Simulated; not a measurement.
# CdSe: electron bands

Cadmoselite (CdSe), hexagonal, space group P6₃mc (No. 186), with a = 4.300 Å and c = 7.020 Å. The plot shows bands computed with PBEsol (a plane-wave cutoff of 1388 eV and 9 × 9 × 6 k-points). Dots are the computed points. Zero is the top of the valence band.

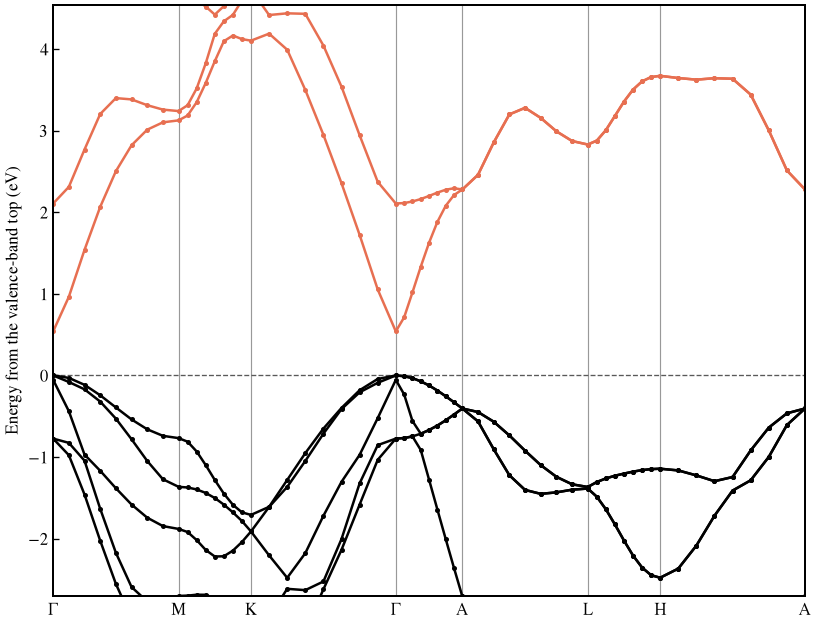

## Questions

1. Where on the path does the valence band peak?
2. Where is the bottom of the conduction band?
3. Is the gap on this path direct, and how large is it?

## Answers

1. At Γ.
2. At Γ.
3. Direct, 0.54 eV.

PBEsol as a rule gives too small a gap, so the measured one is probably larger. Spin–orbit coupling isn't included.

Measured cost of the runs behind these results (PBEsol, CdSe, 4 atoms, k-mesh 9×9×6, cutoff 1387.8 eV), all on 4 threads of Arm Neoverse V2, shared host:

| run | dense mesh | wall time |
| --- | --- | --- |
| SCF | – | 29 s |
| SCF, dense-mesh levels and bands, from a saved state | 18×18×8 | 2.5 min |
